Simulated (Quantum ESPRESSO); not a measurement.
## AlN: electronic free energy of the static lattice less the lowest against volume, fitted and tested on a withheld row

System: AlN, 1 Al and 1 N in the cell, space group F-43m. From the study “AlN (F-43m): the LO frequency by hand”.

Method: DFT PBE, scalar-relativistic, plane waves, GBRV ultrasoft pseudopotentials (Quantum ESPRESSO 7.5). Settings shared by all rows: cutoff 55 Ry, 8×8×8 k-mesh, fixed occupations, SCF threshold 1.00e-12 Ry.

Each row is one run; the cell is scaled evenly and the fractional positions agree within 0.0002.

Computed values, one withheld (times on 4 MPI ranks of Arm Neoverse V2, shared host):

```
volume (Å³/atom)  electronic free energy of the static lattice less the lowest (meV/atom)   time
          10.054                                                                    25.70  2.6 s
          10.375                                                                        ?  2.5 s
          10.696                                                                     0.00  2.6 s
          11.017                                                                     5.48  2.7 s
          11.338                                                                    20.97  2.7 s
```

Choose a law, fit it, and give the withheld electronic free energy of the static lattice less the lowest (volume = 10.375 Å³/atom).

**Law.** Energy against volume follows the Birch–Murnaghan form, which is a polynomial in the Eulerian strain: second order (which fixes B′ at 4), a parabola in t = (V/10.696)^(−2/3) − 1. In symbols, E = c0 + c1 t + c2 t², with electronic free energy of the static lattice less the lowest in meV/atom.

**Fit.** Least squares on 4 rows gives c0 = -0.0049589, c1 = 0.93126 and c2 = 14460.9.

```csv
volume (Å³/atom),t,computed,fit,computed − fit
10.054,0.042129,25.70,25.701,-0.001
10.696,0,0.00,-0.005,0.005
11.017,-0.01952,5.48,5.487,-0.007
11.338,-0.038115,20.97,20.967,0.003
```

The slope vanishes at t = -3.22e-5, so the minimum lies at V = 10.696 × (1 + t)^(−3/2) = 10.7 Å³/atom. There B = V d²E/dV² = (4/9)(1 + t)² (d²E/dt²) / V = 193 GPa.

**Prediction.** At volume = 10.375 Å³/atom, t = 0.020522, so the law predicts 6.104 meV/atom. The computed value is 6.12 meV/atom, 0.016 above the prediction. The row lies between fitted rows, so this is an interpolation.

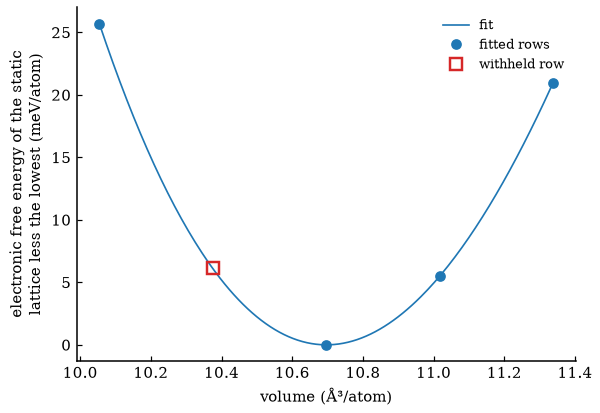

The rows, the fitted law and the withheld row.

[Host names and launcher messages were left out of these logs when they were recorded.]

[Logs are printed without paths, hosts, clocks, repeated set-up lines and the standing remarks that a program may print on its own settings, such as how far it seeks lower states.]

[Hosts, paths, dates, database ids (printed as entryN), source tags and the programs' standing remarks are cut or masked in the printed files.]
